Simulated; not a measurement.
Geometry relaxation of C2H6F2

The run: geometry relaxation of C2H6F2, SMILES C.FCF. Method and program: RKS PBE0-D4/def2-TZVP.

Figures and captions count atoms from 1; the log counts them from 0 in places.

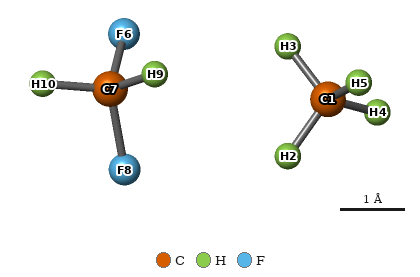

Fig. 1: The input geometry (ball-and-stick view, seen at a tilt; atoms are numbered from 1 in the order of the input).

**Input**
```yaml
crystal:
  periodic: [false, false, false]
  atoms:
    - {symbol: C, position_ang: [0.112878, 0.044706, -1.735115]}
    - {symbol: H, position_ang: [-0.418943, 0.810285, -1.139321]}
    - {symbol: H, position_ang: [0.869760, -0.441272, -1.092081]}
    - {symbol: H, position_ang: [0.615125, 0.527901, -2.594768]}
    - {symbol: H, position_ang: [-0.606509, -0.709547, -2.109020]}
    - {symbol: F, position_ang: [1.152186, -0.345103, 1.485283]}
    - {symbol: C, position_ang: [-0.157355, -0.089633, 1.758892]}
    - {symbol: F, position_ang: [-0.447247, 1.197247, 1.421356]}
    - {symbol: H, position_ang: [-0.792974, -0.774464, 1.151776]}
    - {symbol: H, position_ang: [-0.326922, -0.220420, 2.852998]}
basis:
  gaussian: {orbitals: def2-TZVP}
hamiltonian: {xc: pbe0, dispersion: d4}
relax: {f_tol: 0.005, max_steps: 200}
```

Run on 4 threads of Arm Neoverse V1, 23 GiB of memory available, shared host.

Launch command:
```bash
dft run in.yaml --threads 4 --pin off --events-out ev --progress --plain --max-ram 9574MiB
```

**Log**
```
Functional definition: PBE0
  name "PBE0"
  cite "Adamo & Barone, J. Chem. Phys. 110, 6158 (1999) doi:10.1063/1.478522"
  cite "Perdew, Burke & Ernzerhof, Phys. Rev. Lett. 77, 3865 (1996) doi:10.1103/PhysRevLett.77.3865"
  parent pbe
  parameter a = 0.25
  parameter kappa = 0.804
  parameter beta = 0.06672455060314922
  exchange = (1 - a)*pbe_x(kappa = kappa, mu = beta*pi^2/3) + a*exact_x
  correlation = pbe_c(beta = beta)
936 factors; their error is unknown
mean field evaluation 1: about -7595.5361 eV, gradient 5.2e1 eV
mean field evaluation 2: about -7594.6446 eV, gradient 5.4e1 eV
mean field evaluation 4: about -7600.8567 eV, gradient 2.7e0 eV
mean field evaluation 8: about -7600.8711 eV, gradient 7.3e-2 eV
mean field evaluation 16: about -7600.8814 eV, gradient 4.8e-5 eV
mean field -7600.88142962 eV, -279.3272404759 hartree, gradient 4.8e-5 eV, S^2 0.000000; 0 other end points of the search recorded, 0 dependent functions left out
the calculation of the forces begins
reference -7600.88145588 eV, -279.3272414410 hartree; 18, 18 occupied and 142, 142 virtual orbitals, 936 factors
relax step   1: F+E_penalty+E_count = -7600.96193263 eV  Δ(F+E_penalty+E_count) = +0.000e0 eV  max|allowed force component| = 6.620e-1 eV/Å  Δτ_max = 0.0000 Å  (27 SCF iters, accepted)
these checks for a lower state are left out or cut short: starts, cluster_reference, orbital_swaps, neighbouring_geometries, increment
936 factors; their error is unknown
mean field -7600.93429586 eV, -279.3291832746 hartree, gradient 2.0e-5 eV, S^2 0.000000; 0 other end points of the search recorded, 0 dependent functions left out
[... from here on the field's lines of each further geometry are left out, up to the last ...]
relax step   2: F+E_penalty+E_count = -7601.00791231 eV  Δ(F+E_penalty+E_count) = -4.598e-2 eV  max|allowed force component| = 2.198e-1 eV/Å  Δτ_max = 0.1881 Å  (28 SCF iters, accepted)
relax step   3: F+E_penalty+E_count = -7601.01252375 eV  Δ(F+E_penalty+E_count) = -4.611e-3 eV  max|allowed force component| = 3.310e-2 eV/Å  Δτ_max = 0.0301 Å  (31 SCF iters, accepted)
relax step   4: F+E_penalty+E_count = -7601.01277332 eV  Δ(F+E_penalty+E_count) = -2.496e-4 eV  max|allowed force component| = 7.768e-2 eV/Å  Δτ_max = 0.0241 Å  (30 SCF iters, accepted)
relax step   5: F+E_penalty+E_count = -7601.01345152 eV  Δ(F+E_penalty+E_count) = -6.782e-4 eV  max|allowed force component| = 4.065e-2 eV/Å  Δτ_max = 0.0498 Å  (30 SCF iters, accepted)
relax step   6: F+E_penalty+E_count = -7601.01382893 eV  Δ(F+E_penalty+E_count) = -3.774e-4 eV  max|allowed force component| = 4.555e-2 eV/Å  Δτ_max = 0.0887 Å  (29 SCF iters, accepted)
relax step   7: F+E_penalty+E_count = -7601.01417791 eV  Δ(F+E_penalty+E_count) = -3.490e-4 eV  max|allowed force component| = 2.326e-2 eV/Å  Δτ_max = 0.0172 Å  (31 SCF iters, accepted)
relax step   8: F+E_penalty+E_count = -7601.01439734 eV  Δ(F+E_penalty+E_count) = -2.194e-4 eV  max|allowed force component| = 2.448e-3 eV/Å  Δτ_max = 0.0196 Å  (31 SCF iters, accepted)
relax step   9: F+E_penalty+E_count = -7601.01460330 eV  Δ(F+E_penalty+E_count) = -2.060e-4 eV  max|allowed force component| = 5.962e-2 eV/Å  Δτ_max = 0.0715 Å  (29 SCF iters, accepted)
relax step  10: F+E_penalty+E_count = -7601.01478704 eV  Δ(F+E_penalty+E_count) = -1.837e-4 eV  max|allowed force component| = 1.705e-2 eV/Å  Δτ_max = 0.0122 Å  (29 SCF iters, accepted)
relax step  11: F+E_penalty+E_count = -7601.01486304 eV  Δ(F+E_penalty+E_count) = -7.600e-5 eV  max|allowed force component| = 1.225e-2 eV/Å  Δτ_max = 0.0297 Å  (30 SCF iters, accepted)
relax step  12: F+E_penalty+E_count = -7601.01489465 eV  Δ(F+E_penalty+E_count) = -3.161e-5 eV  max|allowed force component| = 8.689e-3 eV/Å  Δτ_max = 0.0255 Å  (30 SCF iters, accepted)
the calculation of the forces begins
reference -7600.93778601 eV, -279.3293115351 hartree; 18, 18 occupied and 142, 142 virtual orbitals, 936 factors
relax step  13: F+E_penalty+E_count = -7601.01489999 eV  Δ(F+E_penalty+E_count) = -5.337e-6 eV  max|allowed force component| = 2.309e-3 eV/Å  Δτ_max = 0.0073 Å  (30 SCF iters, accepted)
```

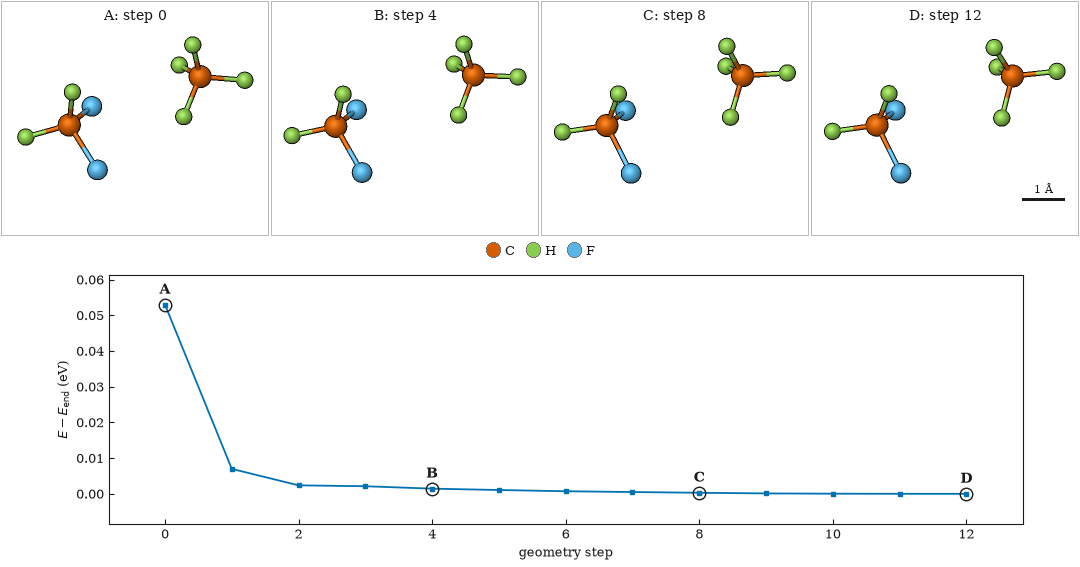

Fig. 2: Frames of the relaxation (ball-and-stick view, seen at a tilt) above the curves, on which the letters mark them (the first geometry is step 0 here and step 1 in the log).

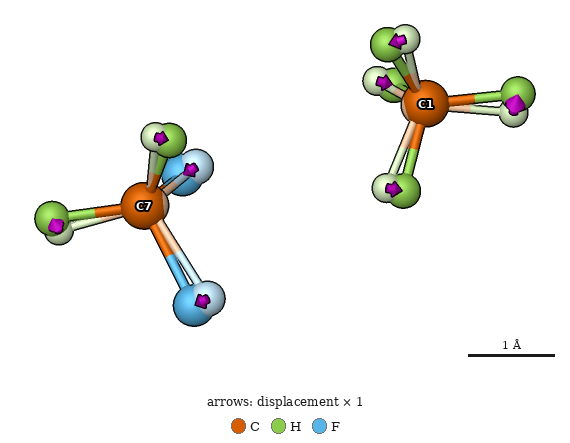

Fig. 3: Start (faint) and end (solid) with the displacements as pink arrows, at true length (ball-and-stick view, seen at a tilt). The two geometries are laid on each other by the best rigid fit. The atom that moves furthest after the best rigid fit is H4 (0.31 Å). By element the largest moves are H 0.31 Å, F 0.20 Å, C 0.06 Å. Distances before and after: C1–H2 1.106 → 1.090 Å, C7–F8 1.362 → 1.352 Å. After 12 geometry steps the energy has fallen by 0.053 eV. The largest force component goes from 0.66 to 0.0023 eV/Å. (Atoms are counted from 1 in the order of the input.)

```
936 factors; their error is unknown
mean field -7600.93775984 eV, -279.3293105734 hartree, gradient 2.0e-5 eV, S^2 0.000000; 1 other end points of the search recorded, 0 dependent functions left out
the calculation of the forces begins
reference -7600.93778601 eV, -279.3293115351 hartree; 18, 18 occupied and 142, 142 virtual orbitals, 936 factors
Total energy: -7601.01492616 eV, -279.3321463834 hartree
Atom 0 at     0.122525     0.052545    -1.793134 Å, force    -0.000751    -0.000852    -0.001321 eV/Å
Atom 1 at    -0.302801     0.913168    -1.277404 Å, force     0.000121    -0.000452    -0.000675 eV/Å
Atom 2 at     0.974038    -0.323619    -1.226584 Å, force    -0.000458     0.000091    -0.000710 eV/Å
Atom 3 at     0.453280     0.353171    -2.786871 Å, force    -0.000714    -0.000627     0.002309 eV/Å
Atom 4 at    -0.631296    -0.729589    -1.888381 Å, force     0.001807     0.001857     0.000304 eV/Å
Atom 5 at     1.154574    -0.316242     1.678764 Å, force    -0.000009     0.000029    -0.000023 eV/Å
Atom 6 at    -0.174371    -0.105547     1.809600 Å, force    -0.000091    -0.000322     0.000371 eV/Å
Atom 7 at    -0.423032     1.209108     1.616106 Å, force     0.000009     0.000173    -0.000064 eV/Å
Atom 8 at    -0.698854    -0.679552     1.041446 Å, force     0.000093     0.000090    -0.000051 eV/Å
Atom 9 at    -0.474065    -0.373744     2.826457 Å, force    -0.000007     0.000014    -0.000140 eV/Å
Dipole moment:    -0.253673    -0.259077     0.079973 e Å
```

**Trajectory as extended XYZ (Å, eV, eV/Å), 10 of the 13 frames kept, from step=1 to step=13**
```
10
Properties=species:S:1:pos:R:3:forces:R:3 step=1 energy=-7600.96193
C     0.1129    0.0447   -1.7351   -0.0083   0.0101   0.0004
H    -0.4189    0.8103   -1.1393    0.2470  -0.3669  -0.3558
H     0.8698   -0.4413   -1.0921   -0.3510   0.2102  -0.3632
H     0.6151    0.5279   -2.5948   -0.2576  -0.2420   0.4397
H    -0.6065   -0.7095   -2.1090    0.3658   0.3808   0.1938
F     1.1522   -0.3451    1.4853   -0.4985   0.2062   0.1076
C    -0.1574   -0.0896    1.7589   -0.2989  -0.3169   0.2087
F    -0.4472    1.1972    1.4214    0.2159  -0.4781   0.1343
H    -0.7930   -0.7745    1.1518    0.4269   0.4578   0.2965
H    -0.3269   -0.2204    2.8530    0.1586   0.1387  -0.6620
10
Properties=species:S:1:pos:R:3:forces:R:3 step=2 energy=-7601.00791
C     0.1201    0.0462   -1.8881   -0.0024   0.0054   0.0076
H    -0.3944    0.8198   -1.3103    0.0574  -0.1042  -0.0844
H     0.8836   -0.4224   -1.2603   -0.0982   0.0480  -0.0869
H     0.5990    0.5036   -2.7592   -0.0725  -0.0693   0.1225
H    -0.5996   -0.7078   -2.2238    0.1140   0.1192   0.0580
F     1.1428   -0.3331    1.6727   -0.1898   0.0513   0.0197
C    -0.1705   -0.0973    1.9132   -0.0460  -0.0561   0.0131
F    -0.4424    1.1955    1.6094    0.0554  -0.1813   0.0281
H    -0.7729   -0.7492    1.2622    0.1464   0.1588   0.1421
H    -0.3657   -0.2556    2.9841    0.0356   0.0284  -0.2198
10
Properties=species:S:1:pos:R:3:forces:R:3 step=4 energy=-7601.01277
C     0.1162    0.0433   -1.8566   -0.0011  -0.0011   0.0020
H    -0.3970    0.8145   -1.2828   -0.0019   0.0036   0.0029
H     0.8780   -0.4242   -1.2335    0.0034  -0.0016   0.0030
H     0.5905    0.4969   -2.7264   -0.0005  -0.0006  -0.0012
H    -0.6007   -0.7078   -2.1885   -0.0012  -0.0012   0.0025
F     1.1456   -0.3258    1.6558    0.0436   0.0113  -0.0134
C    -0.1657   -0.0939    1.8810   -0.0777  -0.0694   0.0402
F    -0.4343    1.1981    1.5926    0.0121   0.0377  -0.0136
H    -0.7559   -0.7331    1.2180    0.0148   0.0144  -0.0010
H    -0.3766   -0.2684    2.9405    0.0085   0.0069  -0.0215
10
Properties=species:S:1:pos:R:3:forces:R:3 step=5 energy=-7601.01345
C     0.1137    0.0419   -1.8309   -0.0007  -0.0014  -0.0028
H    -0.3917    0.8211   -1.2611    0.0002   0.0034   0.0002
H     0.8836   -0.4176   -1.2116    0.0031   0.0004   0.0003
H     0.5768    0.4833   -2.7131   -0.0023  -0.0021   0.0022
H    -0.6077   -0.7133   -2.1433   -0.0008  -0.0008   0.0018
F     1.1514   -0.3199    1.6454    0.0240   0.0039  -0.0036
C    -0.1641   -0.0933    1.8541   -0.0407  -0.0343   0.0229
F    -0.4280    1.2037    1.5822    0.0046   0.0203  -0.0038
H    -0.7428   -0.7213    1.1714    0.0058   0.0048  -0.0077
H    -0.3913   -0.2850    2.9069    0.0068   0.0058  -0.0095
10
Properties=species:S:1:pos:R:3:forces:R:3 step=6 energy=-7601.01383
C     0.1109    0.0404   -1.7968   -0.0056  -0.0082  -0.0319
H    -0.3736    0.8411   -1.2375    0.0076  -0.0123  -0.0171
H     0.9023   -0.3977   -1.1880   -0.0124   0.0067  -0.0180
H     0.5433    0.4491   -2.7115   -0.0237  -0.0223   0.0456
H    -0.6225   -0.7254   -2.0566    0.0351   0.0367   0.0140
F     1.1613   -0.3096    1.6451   -0.0324  -0.0058   0.0089
C    -0.1626   -0.0932    1.8170   -0.0075  -0.0043   0.0098
F    -0.4176    1.2141    1.5819   -0.0043  -0.0335   0.0104
H    -0.7164   -0.6970    1.0914    0.0271   0.0284   0.0234
H    -0.4252   -0.3221    2.8550    0.0162   0.0145  -0.0452
10
Properties=species:S:1:pos:R:3:forces:R:3 step=8 energy=-7601.01440
C     0.1138    0.0429   -1.8068    0.0016   0.0017   0.0010
H    -0.3586    0.8560   -1.2560    0.0011  -0.0001  -0.0006
H     0.9175   -0.3824   -1.2061   -0.0002   0.0011  -0.0006
H     0.5261    0.4303   -2.7380   -0.0012  -0.0013  -0.0023
H    -0.6242   -0.7267   -2.0337   -0.0008  -0.0008   0.0018
F     1.1588   -0.3117    1.6633    0.0013  -0.0004   0.0003
C    -0.1657   -0.0959    1.8262   -0.0010  -0.0015   0.0013
F    -0.4198    1.2125    1.6003   -0.0006   0.0009   0.0001
H    -0.7125   -0.6927    1.0915    0.0010   0.0016   0.0015
H    -0.4354   -0.3326    2.8592   -0.0013  -0.0012  -0.0024
10
Properties=species:S:1:pos:R:3:forces:R:3 step=9 energy=-7601.01460
C     0.1167    0.0462   -1.8014   -0.0084  -0.0105  -0.0390
H    -0.3312    0.8842   -1.2665    0.0039  -0.0159  -0.0148
H     0.9452   -0.3536   -1.2160   -0.0155   0.0031  -0.0160
H     0.4898    0.3915   -2.7674   -0.0250  -0.0237   0.0596
H    -0.6320   -0.7325   -1.9629    0.0456   0.0477   0.0112
F     1.1593   -0.3110    1.6798   -0.0065   0.0007   0.0007
C    -0.1688   -0.0994    1.8188   -0.0022  -0.0040   0.0004
F    -0.4190    1.2138    1.6170    0.0006  -0.0058   0.0008
H    -0.6989   -0.6794    1.0584    0.0050   0.0060   0.0100
H    -0.4610   -0.3599    2.8402    0.0024   0.0023  -0.0129
10
Properties=species:S:1:pos:R:3:forces:R:3 step=10 energy=-7601.01479
C     0.1181    0.0476   -1.8005   -0.0005  -0.0009  -0.0103
H    -0.3261    0.8892   -1.2691    0.0006  -0.0051  -0.0049
H     0.9502   -0.3483   -1.2185   -0.0048   0.0004  -0.0053
H     0.4837    0.3850   -2.7705   -0.0074  -0.0072   0.0171
H    -0.6309   -0.7311   -1.9508    0.0126   0.0132   0.0044
F     1.1579   -0.3126    1.6784   -0.0049   0.0004   0.0007
C    -0.1702   -0.1008    1.8179    0.0034   0.0013  -0.0029
F    -0.4203    1.2123    1.6157    0.0002  -0.0038   0.0007
H    -0.7005   -0.6810    1.0581    0.0013   0.0019   0.0047
H    -0.4618   -0.3608    2.8393   -0.0004  -0.0003  -0.0042
10
Properties=species:S:1:pos:R:3:forces:R:3 step=12 energy=-7601.01490
C     0.1220    0.0519   -1.7937   -0.0019  -0.0022  -0.0055
H    -0.3056    0.9103   -1.2759    0.0004  -0.0020  -0.0022
H     0.9712   -0.3266   -1.2251   -0.0020   0.0002  -0.0023
H     0.4570    0.3571   -2.7848   -0.0030  -0.0028   0.0087
H    -0.6315   -0.7300   -1.8956    0.0066   0.0068   0.0012
F     1.1550   -0.3158    1.6784   -0.0006   0.0001   0.0000
C    -0.1739   -0.1050    1.8103    0.0007   0.0001   0.0003
F    -0.4227    1.2095    1.6157    0.0001  -0.0002   0.0000
H    -0.6990   -0.6797    1.0432    0.0000   0.0000   0.0002
H    -0.4725   -0.3722    2.8277   -0.0002  -0.0002  -0.0004
10
Properties=species:S:1:pos:R:3:forces:R:3 step=13 energy=-7601.01490
C     0.1225    0.0525   -1.7931   -0.0008  -0.0009  -0.0013
H    -0.3028    0.9132   -1.2774    0.0001  -0.0005  -0.0007
H     0.9740   -0.3236   -1.2266   -0.0005   0.0001  -0.0007
H     0.4533    0.3532   -2.7869   -0.0007  -0.0006   0.0023
H    -0.6313   -0.7296   -1.8884    0.0018   0.0019   0.0003
F     1.1546   -0.3162    1.6788    0.0000   0.0000   0.0000
C    -0.1744   -0.1055    1.8096   -0.0001  -0.0003   0.0004
F    -0.4230    1.2091    1.6161    0.0000   0.0002  -0.0001
H    -0.6989   -0.6796    1.0414    0.0001   0.0001  -0.0001
H    -0.4741   -0.3737    2.8265    0.0000   0.0000  -0.0001
```

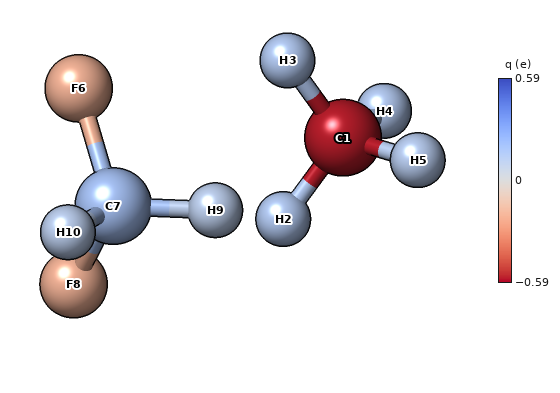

Fig. 4: Mulliken charges, as the colour of each atom (ball-and-stick view, seen at a tilt; atoms are numbered from 1 in the order of the input; Mulliken charges depend strongly on the basis). By element: C −0.56 to +0.19, H +0.11 to +0.14 and F −0.20 e.

**Summary**

| quantity | value |
| --- | --- |
| outcome | converged |
| total energy | −7601.0149 eV |
| mean-field energy | −7600.9378 eV |
| dispersion energy | −0.0771 eV |
| SCF solution under orbital rotations | stable |
| largest force (length of the vector) at the end | 0.003 eV/Å |
| dipole moment | 1.78 D |
| wall time | 19 s (CPU time 71 s) |
| peak memory | 0.29 GiB |
